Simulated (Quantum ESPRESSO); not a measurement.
# CaF2 (Fm-3m): thermal conductivity from displaced supercells

Aim: the lattice thermal conductivity of CaF2, from forces on displaced supercells.

Experimental results on record:
- thermal conductivity 9.76 W/m/K near room temperature (given in “Predicting the lattice thermal conductivity of solids by solving the Boltzmann transport equation: AFLOW - AAPL an automated, accurate and efficient framework”, 2017, arXiv:1611.05481)

Method: DFT LDA, scalar-relativistic, plane waves, GBRV ultrasoft pseudopotentials, in Quantum ESPRESSO 7.5.

### Step 1. The starting structure

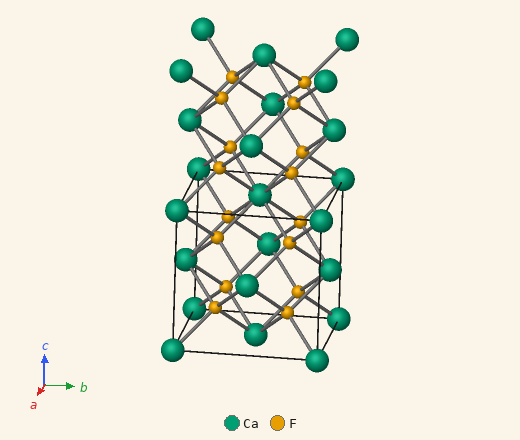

Start, viewed slightly off an axis; calcium teal, fluorine orange. 1×1×2 cells are drawn. This picture shows the conventional cell, with its axes. Some periodic images of atoms are drawn too.

### Step 2. Probe on a coarse mesh

A cheap single point shows whether the cell is a metal or an insulator and how far it is from rest; that sets the k-mesh and the occupations of what follows.

probe.in reads:

```
&CONTROL
  calculation = 'scf'
  prefix      = 'x'
  outdir      = './tmp'
  pseudo_dir  = './pseudo'
  tprnfor     = .true.
  tstress     = .true.
  verbosity   = 'high'
/
&SYSTEM
  ibrav       = 0
  nat         = 3
  ntyp        = 2
  ecutwfc     = 45.0
  ecutrho     = 270.0
  occupations = 'smearing'
  smearing    = 'gaussian'
  degauss     = 0.01
/
&ELECTRONS
  conv_thr         = 1.0d-07
  mixing_beta      = 0.7
  electron_maxstep = 100
/
ATOMIC_SPECIES
 Ca     40.0780  Ca.upf
 F      18.9984  F.upf
CELL_PARAMETERS angstrom
     0.000000000    2.731000000    2.731000000
     2.731000000    0.000000000    2.731000000
     2.731000000    2.731000000    0.000000000
ATOMIC_POSITIONS crystal
 Ca     0.000000000   0.000000000   0.000000000
 F      0.250000000   0.250000000   0.250000000
 F      0.750000000   0.750000000   0.750000000
K_POINTS automatic
 6 6 6 0 0 0
```

Started as:

```console
$ OMP_NUM_THREADS=1 mpirun -n 8 pw.x -nk 8 -in probe.in > probe.out
```

The log of the run:

```text
Program PWSCF v.7.5

     This program is part of the open-source Quantum ESPRESSO suite
     for quantum simulation of materials; please cite
         "P. Giannozzi et al., J. Phys.:Condens. Matter 21 395502 (2009);
         "P. Giannozzi et al., J. Phys.:Condens. Matter 29 465901 (2017);
         "P. Giannozzi et al., J. Chem. Phys. 152 154105 (2020);
     in publications or presentations arising from this work. More details at

     Message from routine setup:
     using ibrav=0 with symmetry is DISCOURAGED, use correct ibrav instead

     G-vector sticks info
     --------------------
     sticks:   dense  smooth     PW     G-vecs:    dense   smooth      PW
     Sum        1003     661    199                20539    11191    1917

     Using Slab Decomposition

     bravais-lattice index     =            0
     lattice parameter (alat)  =       7.2985  a.u.
     unit-cell volume          =     274.9107 (a.u.)^3
     number of atoms/cell      =            3
     number of atomic types    =            2
     number of electrons       =        24.00
     number of Kohn-Sham states=           16
     kinetic-energy cutoff     =      45.0000  Ry
     charge density cutoff     =     270.0000  Ry
     scf convergence threshold =      1.0E-07
     mixing beta               =       0.7000
     number of iterations used =            8  plain     mixing
     Exchange-correlation=  SLA  PZ   NOGX NOGC
                           (   1   1   0   0   0   0   0)

     celldm(1)=   7.298533  celldm(2)=   0.000000  celldm(3)=   0.000000
     celldm(4)=   0.000000  celldm(5)=   0.000000  celldm(6)=   0.000000

     crystal axes: (cart. coord. in units of alat)
               a(1) = (   0.000000   0.707107   0.707107 )
               a(2) = (   0.707107   0.000000   0.707107 )
               a(3) = (   0.707107   0.707107   0.000000 )

     reciprocal axes: (cart. coord. in units 2 pi/alat)
               b(1) = ( -0.707107  0.707107  0.707107 )
               b(2) = (  0.707107 -0.707107  0.707107 )
               b(3) = (  0.707107  0.707107 -0.707107 )

     PseudoPot. # 1 for Ca read from file:
     ./pseudo/Ca.upf
     Pseudo is Ultrasoft + core correction, Zval = 10.0
     Using radial grid of  845 points,  6 beta functions with:
                l(1) =   0
                l(2) =   0
                l(3) =   1
                l(4) =   1
                l(5) =   2
                l(6) =   2
     Q(r) pseudized with  8 coefficients,  rinner =    1.500   1.500   1.500
                                                       1.500   1.500

     PseudoPot. # 2 for F  read from file:
     ./pseudo/F.upf
     Pseudo is Ultrasoft, Zval =  7.0
     Using radial grid of  799 points,  4 beta functions with:
                l(1) =   0
                l(2) =   0
                l(3) =   1
                l(4) =   1
     Q(r) pseudized with  8 coefficients,  rinner =    0.950   0.950   0.950

     atomic species   valence    mass     pseudopotential
     Ca               10.00    40.07800     Ca( 1.00)
     F                 7.00    18.99840     F ( 1.00)

     48 Sym. Ops., with inversion, found

                                    s                        frac. trans.

      isym =  1     identity

 cryst.   s( 1) = (     1          0          0      )
                  (     0          1          0      )
                  (     0          0          1      )

 cart.    s( 1) = (  1.0000000 -0.0000000  0.0000000 )
                  ( -0.0000000  1.0000000  0.0000000 )
                  ( -0.0000000  0.0000000  1.0000000 )

      isym =  2     180 deg rotation - cart. axis [0,0,1]

 cryst.   s( 2) = (     0          1         -1      )
                  (     1          0         -1      )
                  (     0          0         -1      )

 cart.    s( 2) = ( -1.0000000  0.0000000  0.0000000 )
                  (  0.0000000 -1.0000000  0.0000000 )
                  (  0.0000000 -0.0000000  1.0000000 )

      isym =  3     180 deg rotation - cart. axis [0,1,0]

 cryst.   s( 3) = (     0         -1          1      )
                  (     0         -1          0      )
                  (     1         -1          0      )

 cart.    s( 3) = ( -1.0000000 -0.0000000 -0.0000000 )
                  (  0.0000000  1.0000000 -0.0000000 )
                  (  0.0000000  0.0000000 -1.0000000 )

      isym =  4     180 deg rotation - cart. axis [1,0,0]

 cryst.   s( 4) = (    -1          0          0      )
                  (    -1          0          1      )
                  (    -1          1          0      )

 cart.    s( 4) = (  1.0000000  0.0000000 -0.0000000 )
                  ( -0.0000000 -1.0000000 -0.0000000 )
                  ( -0.0000000 -0.0000000 -1.0000000 )

      isym =  5     180 deg rotation - cart. axis [1,1,0]

 cryst.   s( 5) = (    -1          0          1      )
[...]
cart.    s( 5) = ( -0.0000000  1.0000000 -0.0000000 )
[...]
isym =  6     180 deg rotation - cart. axis [1,-1,0]

 cryst.   s( 6) = (     0         -1          0      )
[...]
cart.    s( 6) = (  0.0000000 -1.0000000 -0.0000000 )
[...]
isym =  7      90 deg rotation - cart. axis [0,0,-1]

 cryst.   s( 7) = (     0          1          0      )
[...]
cart.    s( 7) = (  0.0000000  1.0000000  0.0000000 )
[...]
isym =  8      90 deg rotation - cart. axis [0,0,1]

 cryst.   s( 8) = (     1          0         -1      )
[...]
cart.    s( 8) = ( -0.0000000 -1.0000000  0.0000000 )
[...]
isym =  9     180 deg rotation - cart. axis [1,0,1]

 cryst.   s( 9) = (    -1          1          0      )
[...]
cart.    s( 9) = (  0.0000000  0.0000000  1.0000000 )
[...]
isym = 10     180 deg rotation - cart. axis [-1,0,1]

 cryst.   s(10) = (     0          0         -1      )
[...]
cart.    s(10) = ( -0.0000000  0.0000000 -1.0000000 )
[...]
isym = 11      90 deg rotation - cart. axis [0,1,0]

 cryst.   s(11) = (     0          0          1      )
[...]
cart.    s(11) = ( -0.0000000 -0.0000000  1.0000000 )
[...]
isym = 12      90 deg rotation - cart. axis [0,-1,0]

 cryst.   s(12) = (     1         -1          0      )
[...]
cart.    s(12) = (  0.0000000 -0.0000000 -1.0000000 )
[...]
isym = 13     180 deg rotation - cart. axis [0,1,1]

[...]
occupation numbers
     1.0000   1.0000   1.0000   1.0000   1.0000   1.0000   1.0000   1.0000
     1.0000   1.0000   1.0000   1.0000   0.0000   0.0000   0.0000   0.0000

          k =-0.3536-0.3536 0.3536 (  1404 PWs)   bands (ev):

   -32.5379 -16.7710 -16.2482 -13.8036 -13.8036 -13.2111   1.3788   1.3788
     1.6058   1.6586   2.0827   2.0827  12.2033  12.2033  12.5921  13.2399

     occupation numbers
     1.0000   1.0000   1.0000   1.0000   1.0000   1.0000   1.0000   1.0000
     1.0000   1.0000   1.0000   1.0000   0.0000   0.0000   0.0000   0.0000

          k = 0.2357 0.0000-0.0000 (  1391 PWs)   bands (ev):

[...]
occupation numbers
[...]
k = 0.3536 0.1179-0.1179 (  1400 PWs)   bands (ev):

[...]
occupation numbers
[...]
k =-0.2357-0.4714 0.4714 (  1411 PWs)   bands (ev):

[...]
occupation numbers
[...]
k =-0.1179-0.3536 0.3536 (  1407 PWs)   bands (ev):

[...]
occupation numbers
[...]
k = 0.0000-0.2357 0.2357 (  1380 PWs)   bands (ev):

[...]
occupation numbers
[...]
k = 0.4714 0.0000-0.0000 (  1379 PWs)   bands (ev):

[...]
occupation numbers
[...]
k =-0.1179-0.5893 0.5893 (  1402 PWs)   bands (ev):

[...]
occupation numbers
[...]
k =-0.0000-0.4714 0.4714 (  1420 PWs)   bands (ev):

[...]
occupation numbers
[...]
k =-0.7071 0.0000 0.0000 (  1388 PWs)   bands (ev):

[...]
occupation numbers
[...]
k =-0.2357-0.4714 0.7071 (  1392 PWs)   bands (ev):

[...]
occupation numbers
[...]
k =-0.1179-0.3536 0.5893 (  1404 PWs)   bands (ev):

   -32.5288 -16.6571 -16.5334 -13.8502 -13.4805 -13.3460   0.7819   0.8164
     1.7416   1.9115   2.5903   2.6432  11.2653  12.4848  12.7518  12.9770

     occupation numbers
     1.0000   1.0000   1.0000   1.0000   1.0000   1.0000   1.0000   1.0000
     1.0000   1.0000   1.0000   1.0000   0.0000   0.0000   0.0000   0.0000

          k =-0.7071 0.2357 0.0000 (  1404 PWs)   bands (ev):

   -32.5258 -16.8124 -16.3910 -13.8737 -13.6044 -13.1952   0.3980   0.9658
     1.5530   2.2058   2.6217   2.8726  11.0503  12.5456  12.7010  13.1314

     occupation numbers
     1.0000   1.0000   1.0000   1.0000   1.0000   1.0000   1.0000   1.0000
     1.0000   1.0000   1.0000   1.0000   0.0000   0.0000   0.0000   0.0000

     the Fermi energy is     6.2297 ev

!    total energy              =    -172.58970944 Ry
     estimated scf accuracy    <       0.00000009 Ry
     smearing contrib. (-TS)   =      -0.00000000 Ry
     internal energy E=F+TS    =    -172.58970944 Ry

     The total energy is F=E-TS. E is the sum of the following terms:
     one-electron contribution =     -68.35901118 Ry
     hartree contribution      =      46.03781992 Ry
     xc contribution           =     -30.21654082 Ry
     ewald contribution        =    -120.05197736 Ry

     convergence has been achieved in   7 iterations

     Forces acting on atoms (cartesian axes, Ry/au):

     atom    1 type  1   force =     0.00000000    0.00000000    0.00000000
     atom    2 type  2   force =     0.00000000   -0.00000000    0.00000000
     atom    3 type  2   force =    -0.00000000    0.00000000    0.00000000
     The non-local contrib.  to forces
     atom    1 type  1   force =     0.00000000    0.00000000   -0.00000000
     atom    2 type  2   force =    -0.00000000   -0.00000000    0.00000000
     atom    3 type  2   force =     0.00000000    0.00000000    0.00000000
     The ionic contribution  to forces
     atom    1 type  1   force =     0.00000000    0.00000000    0.00000000
     atom    2 type  2   force =     0.00000000    0.00000000    0.00000000
     atom    3 type  2   force =    -0.00000000    0.00000000    0.00000000
     The local contribution  to forces
     atom    1 type  1   force =     0.00000000   -0.00000000   -0.00000000
     atom    2 type  2   force =    -0.00000000   -0.00000000   -0.00000000
     atom    3 type  2   force =    -0.00000000   -0.00000000   -0.00000000
     The core correction contribution to forces
     atom    1 type  1   force =    -0.00000000    0.00000000   -0.00000000
     atom    2 type  2   force =     0.00000000    0.00000000    0.00000000
     atom    3 type  2   force =     0.00000000    0.00000000    0.00000000
     The Hubbard contrib.    to forces
     atom    1 type  1   force =     0.00000000    0.00000000    0.00000000
     atom    2 type  2   force =     0.00000000    0.00000000    0.00000000
     atom    3 type  2   force =     0.00000000    0.00000000    0.00000000
     The SCF correction term to forces
     atom    1 type  1   force =     0.00000000   -0.00000000   -0.00000000
     atom    2 type  2   force =    -0.00000000    0.00000000    0.00000000
     atom    3 type  2   force =     0.00000000   -0.00000000   -0.00000000

     Total force =     0.000000     Total SCF correction =     0.000000

     Computing stress (Cartesian axis) and pressure

          total   stress  (Ry/bohr**3)                   (kbar)     P=      -63.92
  -0.00043455   0.00000000  -0.00000000          -63.92        0.00       -0.00
   0.00000000  -0.00043455   0.00000000            0.00      -63.92        0.00
  -0.00000000   0.00000000  -0.00043455           -0.00        0.00      -63.92

     kinetic stress (kbar)  19974.98     -0.00     -0.00
                               -0.00  19974.98      0.00
                                0.00      0.00  19974.98

     local   stress (kbar)  -5103.14     -0.00      0.00
                               -0.00  -5103.14     -0.00
                                0.00     -0.00  -5103.14

     nonloc. stress (kbar)   3252.45      0.00     -0.00
                               -0.00   3252.45      0.00
                               -0.00     -0.00   3252.45

     hartree stress (kbar)   8211.63     -0.00     -0.00
                               -0.00   8211.63     -0.00
                               -0.00     -0.00   8211.63

     exc-cor stress (kbar)  -4071.20      0.00      0.00
                                0.00  -4071.20      0.00
                                0.00      0.00  -4071.20

     corecor stress (kbar)   -915.32     -0.00     -0.00
                               -0.00   -915.32     -0.00
                               -0.00     -0.00   -915.32

     ewald   stress (kbar) -21413.32      0.00     -0.00
                                0.00 -21413.32      0.00
                               -0.00      0.00 -21413.32

     hubbard stress (kbar)      0.00      0.00      0.00
                                0.00      0.00      0.00
                                0.00      0.00      0.00

     DFT-D   stress (kbar)      0.00      0.00      0.00
[...]
XDM     stress (kbar)      0.00      0.00      0.00
[...]
dft-nl  stress (kbar)      0.00      0.00      0.00
                                0.00      0.00      0.00
                                0.00      0.00      0.00

     TS-vdW  stress (kbar)      0.00      0.00      0.00
                                0.00      0.00      0.00
                                0.00      0.00      0.00

     MDB     stress (kbar)      0.00      0.00      0.00
                                0.00      0.00      0.00
                                0.00      0.00      0.00

     3D-RISM stress (kbar)      0.00      0.00      0.00
                                0.00      0.00      0.00
                                0.00      0.00      0.00

     Writing all to output data dir ./tmp/x.save/ :
     XML data file, charge density, pseudopotentials, collected wavefunctions

   JOB DONE.
```

The job ended after 1.4 s (8 MPI ranks of Arm Neoverse V2, shared host; 10 s of CPU time).

Numbers from this step:

```
volume per atom   : 13.58 Å³
pressure          : -6.392 GPa
gap on the k-mesh : 6.903 eV
```

The start is under -6.4 GPa at this level and looks like an insulator or semiconductor on this mesh.

(Part 1 of 6 ends here.)

[Logs are printed without paths, hosts, clocks, repeated set-up lines and the standing remarks that a program may print on its own settings, such as how far it seeks lower states.]

[Hosts, paths, dates, database ids (printed as entryN), source tags and the programs' standing remarks are cut or masked in the printed files.]

[A step with changed settings may run another functional than the one named; its input shows which.]

[Of the runs on displaced cells, only some may be shown.]
